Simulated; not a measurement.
# TlCl and TlBr side by side

TlCl and TlBr in one structure type (Pm3̄m), both calculated with the LDA functional. They differ in one element alone, Cl and Br, which stand in one column of the periodic table. Each panel has its zero at its own valence-band top.

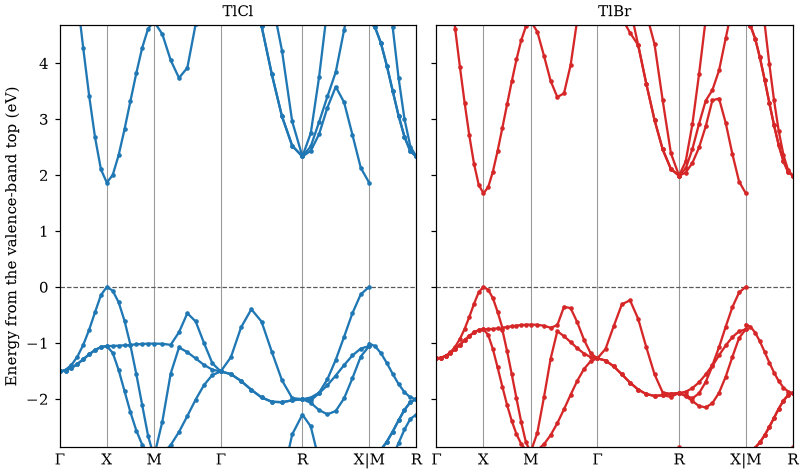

| compound | a (Å) | gap on the path (eV) | kind | valence top | conduction bottom |
| --- | --- | --- | --- | --- | --- |
| TlCl | 3.83 | 1.86 | direct | X | X |
| TlBr | 3.98 | 1.67 | direct | X | X |

From TlCl to TlBr the gap falls, from 1.86 to 1.67 eV. Both gaps are direct on this path. Spin–orbit coupling is left out, which matters most for the heaviest of them.

Wall times of the underlying runs (LDA, 2 atoms, k-mesh 6×6×6, cutoff 420 eV), all on 4 threads of Intel Xeon at 2.50GHz (Skylake/Cascade Lake), shared host:

| run | formula | dense mesh | wall time |
| --- | --- | --- | --- |
| SCF and bands | TlCl | – | 2.6 s |
| SCF, optical response and bands | TlBr | 8×8×8 | 12 s |
